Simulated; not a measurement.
# Al: one atom moved over a plane, part 2 of 2

This session takes Al and sets out to map the energy of atom 1 (Al) over a plane.

DFT LDA, scalar-relativistic, plane waves, PAW. Earlier steps stand in the parts before.

**8. p = 0.300, q = -0.300**

input.yaml reads:

```yaml
crystal:
  lattice:
    - [2.8124553515, 0.0, 0.0]
    - [-1.4062276757, 2.4356577814, 0.0]
    - [0.0, 0.0, 4.86685]
  atoms:
    - { symbol: Al, position: [0.785639763, 0.4204276846, 0.6883584865] }
    - { symbol: Al, position: [0.3333333333, 0.6666666667, 0.25] }
basis:
  ecutwfc: 420
kpoints:
  mp_grid: { grid: [21, 21, 10] }
hamiltonian:
  xc: lda
scf:
  occupations: { method: gaussian, width: 0.15 }
output:
  forces: true
  stress: true
  eigenvalues: true
```

The program printed (excerpt; [...] marks lines left out):

```text
[...]
SCF converged after 6 iterations
Free energy (F): -1025.446863 eV
[...]
E sigma→0 (E₀):  -1025.442035 eV
Entropy (-TS):   -0.009655 eV (-4.828 meV/atom)
Fermi energy:    7.565704 eV
[...]
--- Forces (eV/Å), atoms counted from 1 ---
  atom   1  Al    -0.34860448    -0.22772379     1.33790616
  atom   2  Al     0.34860448     0.22772379    -1.33790616
[...]
--- Stress (GPa, compression-positive) ---
        0.043798       0.374649      -2.975864
        0.374649      -0.807737      -1.948014
       -2.975864      -1.948014       2.895209
  P = ⅓ Tr σ = 0.7104 GPa (7.104 kbar)
--- Band table (eV; the first three rows and the last of 2206) ---
  k-point 0: bands = ["-3.5813", "2.5391", "2.9889", "17.9867", "18.6789", "18.8270", "19.0394"]
[...]
```

It took 18 s on 1 thread of an x86-64 CPU, shared host; peak memory 0.91 GiB.

**9. p = 0.300, q = 0.000**

Changes to input.yaml since step 8:

```diff
@@ -6,3 +6,3 @@
   atoms:
-    - { symbol: Al, position: [0.785639763, 0.4204276846, 0.6883584865] }
+    - { symbol: Al, position: [0.785639763, 0.4204276846, 0.75] }
     - { symbol: Al, position: [0.3333333333, 0.6666666667, 0.25] }
```

The program printed (excerpt; [...] marks lines left out):

```text
[...]
SCF converged after 6 iterations
Free energy (F): -1025.633862 eV
[...]
E sigma→0 (E₀):  -1025.628483 eV
Entropy (-TS):   -0.010759 eV (-5.379 meV/atom)
Fermi energy:    7.582493 eV
[...]
--- Forces (eV/Å), atoms counted from 1 ---
  atom   1  Al    -0.20646828    -0.13550567     0.00000000
  atom   2  Al     0.20646828     0.13550567     0.00000000
[...]
--- Stress (GPa, compression-positive) ---
       -2.337465      -0.197369       0.000000
       -0.197369      -1.882368       0.000000
        0.000000       0.000000      -2.794783
  P = ⅓ Tr σ = -2.3382 GPa (-23.382 kbar)
--- Band table (eV; the first three rows and the last of 1326) ---
  k-point 0: bands = ["-3.4025", "2.5449", "2.8473", "18.1153", "18.9795", "19.0964", "19.3136"]
[...]
```

Wall time 11 s (1 thread of an x86-64 CPU, shared host); peak memory 0.67 GiB.

**10. p = -0.300, q = -0.150**

Changes to input.yaml since step 9:

```diff
@@ -6,3 +6,3 @@
   atoms:
-    - { symbol: Al, position: [0.785639763, 0.4204276846, 0.75] }
+    - { symbol: Al, position: [0.5476935703, 0.2462389821, 0.7191792432] }
     - { symbol: Al, position: [0.3333333333, 0.6666666667, 0.25] }
```

The program printed (excerpt; [...] marks lines left out):

```text
Warning: RAYON_NUM_THREADS=1 ignored (pool sized by the plan → 1); use --threads N
[...]
Pseudopotentials: kind: paw
Pseudopotential: Al, paw, valence charge 3, recommended cutoff 420 eV (normal), Al.paw
Functional definition: SPW92
[...]
Crystal: 2 atoms, lattice volume = 33.339 Å³
Basis set: ecut = 420 eV, 665 PW (Γ)
Bands: 7, of which v1, the nominal top of the filled ones, is band 3 counted from 1 (2 counted from 0)
Symmetry: 2 space group operations
Space group: P-1 (ITA 2), of the structure as read, at distance tolerance 3.2e-5 Å
k-points: 2206 of 4410
[...]
SCF iter   1: F=—  HF=-1025.603712 eV  |F-HF|=—  |Δ(HF+E_count)|=         —  Δρ=3.51e-3  dr2=4.25e-3  ethr=1.77e-3  ⟨swp⟩=5.2  Hψ=123013  notcnv=0
[...]
SCF iter   6: F=-1025.602025 eV  HF=-1025.602025 eV  |F-HF|=9.32e-12  |Δ(HF+E_count)|=   2.57e-9  Δρ=4.72e-7  dr2=6.59e-11  ethr=2.62e-10  ⟨swp⟩=2.4  Hψ=54018  notcnv=0
[...]
SCF converged after 6 iterations
Free energy (F): -1025.602025 eV
[...]
E sigma→0 (E₀):  -1025.597038 eV
Entropy (-TS):   -0.009974 eV (-4.987 meV/atom)
Fermi energy:    7.589169 eV
[...]
--- Forces (eV/Å), atoms counted from 1 ---
  atom   1  Al     0.07662644     0.15904351     0.57757288
  atom   2  Al    -0.07662644    -0.15904351    -0.57757288
[...]
--- Stress (GPa, compression-positive) ---
       -1.708100       0.087239       0.442893
        0.087239      -1.844881       0.920334
        0.442893       0.920334      -1.809355
  P = ⅓ Tr σ = -1.7874 GPa (-17.874 kbar)
--- Band table (eV; the first three rows and the last of 2206) ---
  k-point 0: bands = ["-3.4477", "2.5438", "2.8860", "18.1932", "18.7702", "19.1010", "19.1936"]
[...]
```

Run time: 18 s. Hardware: 1 thread of an x86-64 CPU, shared host; peak memory 0.91 GiB.

**11. At p = -0.150, q = -0.300**

Changes to input.yaml since step 10:

```diff
@@ -6,3 +6,3 @@
   atoms:
-    - { symbol: Al, position: [0.5476935703, 0.2462389821, 0.7191792432] }
+    - { symbol: Al, position: [0.6071801185, 0.2897861577, 0.6883584865] }
     - { symbol: Al, position: [0.3333333333, 0.6666666667, 0.25] }
```

The program printed (excerpt; [...] marks lines left out):

```text
Warning: RAYON_NUM_THREADS=1 ignored (pool sized by the plan → 1); use --threads N
[...]
Pseudopotentials: kind: paw
Pseudopotential: Al, paw, valence charge 3, recommended cutoff 420 eV (normal), Al.paw
Functional definition: SPW92
[...]
Crystal: 2 atoms, lattice volume = 33.339 Å³
Basis set: ecut = 420 eV, 665 PW (Γ)
Bands: 7, of which v1, the nominal top of the filled ones, is band 3 counted from 1 (2 counted from 0)
Symmetry: 2 space group operations
Space group: P-1 (ITA 2), of the structure as read, at distance tolerance 3.2e-5 Å
k-points: 2206 of 4410
[...]
SCF iter   1: F=—  HF=-1025.495549 eV  |F-HF|=—  |Δ(HF+E_count)|=         —  Δρ=3.67e-3  dr2=4.72e-3  ethr=1.77e-3  ⟨swp⟩=5.2  Hψ=124144  notcnv=0
[...]
SCF iter   6: F=-1025.493694 eV  HF=-1025.493694 eV  |F-HF|=3.64e-12  |Δ(HF+E_count)|=   3.01e-9  Δρ=2.92e-7  dr2=2.35e-11  ethr=8.32e-11  ⟨swp⟩=2.3  Hψ=54851  notcnv=0
[...]
SCF converged after 6 iterations
Free energy (F): -1025.493694 eV
[...]
E sigma→0 (E₀):  -1025.488887 eV
Entropy (-TS):   -0.009612 eV (-4.806 meV/atom)
Fermi energy:    7.576247 eV
[...]
--- Forces (eV/Å), atoms counted from 1 ---
  atom   1  Al     0.08860466     0.11942368     1.20242213
  atom   2  Al    -0.08860466    -0.11942368    -1.20242213
[...]
--- Stress (GPa, compression-positive) ---
       -0.691879      -0.223779       0.758658
       -0.223779      -0.268508       1.020309
        0.758658       1.020309       1.079573
  P = ⅓ Tr σ = 0.0397 GPa (0.397 kbar)
--- Band table (eV; the first three rows and the last of 2206) ---
  k-point 0: bands = ["-3.5801", "2.5391", "2.9970", "18.3724", "18.5386", "18.8936", "18.9615"]
[...]
```

It took 18 s on 1 thread of an x86-64 CPU, shared host; peak memory 0.91 GiB.

**12. At p = -0.150, q = 0.000**

Changes to input.yaml since step 11:

```diff
@@ -6,3 +6,3 @@
   atoms:
-    - { symbol: Al, position: [0.6071801185, 0.2897861577, 0.6883584865] }
+    - { symbol: Al, position: [0.6071801185, 0.2897861577, 0.75] }
     - { symbol: Al, position: [0.3333333333, 0.6666666667, 0.25] }
```

The program printed (excerpt; [...] marks lines left out):

```text
[...]
SCF converged after 6 iterations
Free energy (F): -1025.661669 eV
[...]
E sigma→0 (E₀):  -1025.656280 eV
Entropy (-TS):   -0.010778 eV (-5.389 meV/atom)
Fermi energy:    7.594049 eV
[...]
--- Forces (eV/Å), atoms counted from 1 ---
  atom   1  Al     0.05306385     0.07116107     0.00000000
  atom   2  Al    -0.05306385    -0.07116107     0.00000000
[...]
--- Stress (GPa, compression-positive) ---
       -2.122027       0.140484       0.000000
        0.140484      -2.386292       0.000000
        0.000000       0.000000      -4.071732
  P = ⅓ Tr σ = -2.8600 GPa (-28.600 kbar)
--- Band table (eV; the first three rows and the last of 1326) ---
  k-point 0: bands = ["-3.4007", "2.5456", "2.8551", "18.4584", "18.8835", "19.1513", "19.1837"]
[...]
```

Wall time 10 s (1 thread of an x86-64 CPU, shared host); peak memory 0.68 GiB.

**13. p = 0.000, q = -0.150**

Changes to input.yaml since step 12:

```diff
@@ -6,3 +6,3 @@
   atoms:
-    - { symbol: Al, position: [0.6071801185, 0.2897861577, 0.75] }
+    - { symbol: Al, position: [0.6666666667, 0.3333333333, 0.7191792432] }
     - { symbol: Al, position: [0.3333333333, 0.6666666667, 0.25] }
```

The program printed (excerpt; [...] marks lines left out):

```text
[...]
SCF converged after 6 iterations
Free energy (F): -1025.630728 eV
[...]
E sigma→0 (E₀):  -1025.625714 eV
Entropy (-TS):   -0.010028 eV (-5.014 meV/atom)
Fermi energy:    7.598132 eV
[...]
--- Forces (eV/Å), atoms counted from 1 ---
  atom   1  Al    -0.00000000    -0.00000000     0.52394229
  atom   2  Al     0.00000000     0.00000000    -0.52394229
[...]
--- Stress (GPa, compression-positive) ---
       -1.900199      -0.000000      -0.000000
       -0.000000      -1.900199      -0.000000
       -0.000000      -0.000000      -3.035619
  P = ⅓ Tr σ = -2.2787 GPa (-22.787 kbar)
--- Band table (eV; the first three rows and the last of 436) ---
  k-point 0: bands = ["-3.4461", "2.5443", "2.8932", "18.7044", "18.8260", "18.8260", "19.1011"]
[...]
```

It took 3.5 s on 1 thread of an x86-64 CPU, shared host; peak memory 0.41 GiB.

**14. At p = 0.150, q = -0.300**

Changes to input.yaml since step 13:

```diff
@@ -6,3 +6,3 @@
   atoms:
-    - { symbol: Al, position: [0.6666666667, 0.3333333333, 0.7191792432] }
+    - { symbol: Al, position: [0.7261532148, 0.376880509, 0.6883584865] }
     - { symbol: Al, position: [0.3333333333, 0.6666666667, 0.25] }
```

The program printed (excerpt; [...] marks lines left out):

```text
[...]
SCF converged after 6 iterations
Free energy (F): -1025.491514 eV
[...]
E sigma→0 (E₀):  -1025.486710 eV
Entropy (-TS):   -0.009607 eV (-4.804 meV/atom)
Fermi energy:    7.575672 eV
[...]
--- Forces (eV/Å), atoms counted from 1 ---
  atom   1  Al    -0.15011192    -0.11927293     1.20878712
  atom   2  Al     0.15011192     0.11927293    -1.20878712
[...]
--- Stress (GPa, compression-positive) ---
       -0.264159       0.200390      -1.280963
        0.200390      -0.689267      -1.019126
       -1.280963      -1.019126       1.166122
  P = ⅓ Tr σ = 0.0709 GPa (0.709 kbar)
--- Band table (eV; the first three rows and the last of 2206) ---
  k-point 0: bands = ["-3.5802", "2.5391", "2.9966", "18.3073", "18.6260", "18.8755", "18.9755"]
[...]
```

Wall time 18 s (1 thread of an x86-64 CPU, shared host); peak memory 0.91 GiB.

**15. The scan collected**

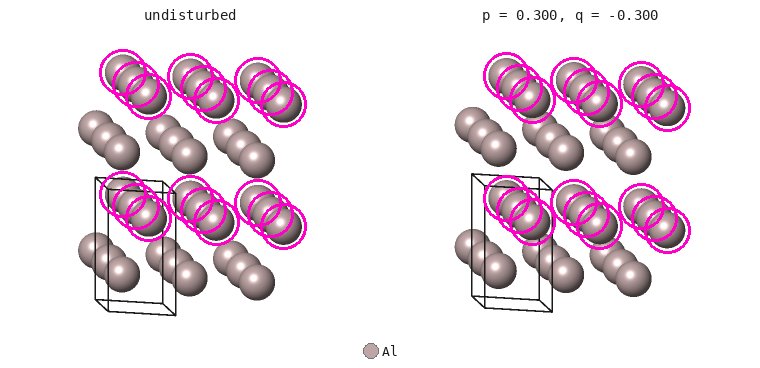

The undisturbed cell and the costliest point of the scan, at one scale, with neighbouring cells. Atom 1 and its images are ringed.

Energy above the undisturbed cell in eV/cell; points alike by symmetry are filled in, and a dash was not computed:

```
 p \ q  -0.300  -0.150  0.000  0.150  0.300
-0.300   0.205   0.067  0.025  0.067  0.205
-0.150   0.175       –  0.007      –  0.175
 0.000   0.163   0.038  0.000  0.038  0.163
 0.150   0.177       –      –      –  0.177
 0.300   0.222       –  0.035      –  0.222
```

Pressure in GPa:

| p \ q | -0.300 | -0.150 | 0.000 | 0.150 | 0.300 |
| --- | --- | --- | --- | --- | --- |
| -0.300 | 0.5 | -1.8 | -2.5 | -1.8 | 0.5 |
| -0.150 | 0.0 | – | -2.9 | – | 0.0 |
| 0.000 | -0.1 | -2.3 | -3.0 | -2.3 | -0.1 |
| 0.150 | 0.1 | – | – | – | 0.1 |
| 0.300 | 0.7 | – | -2.3 | – | 0.7 |

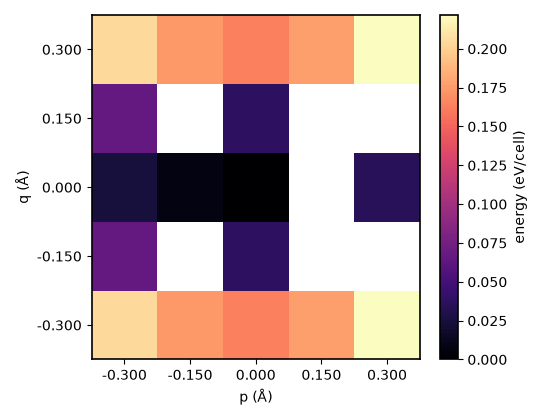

The energy map; blank cells were not computed.

**16. Results**

The summary covers parts 1 to 2.

```
                         quantity                                      value
                    highest point  0.222 eV/cell at (p, q) = (0.300, -0.300)
lowest point away from the origin           0.007 eV/cell at (-0.150, 0.000)
```

What this shows: No computed point lies below the origin.
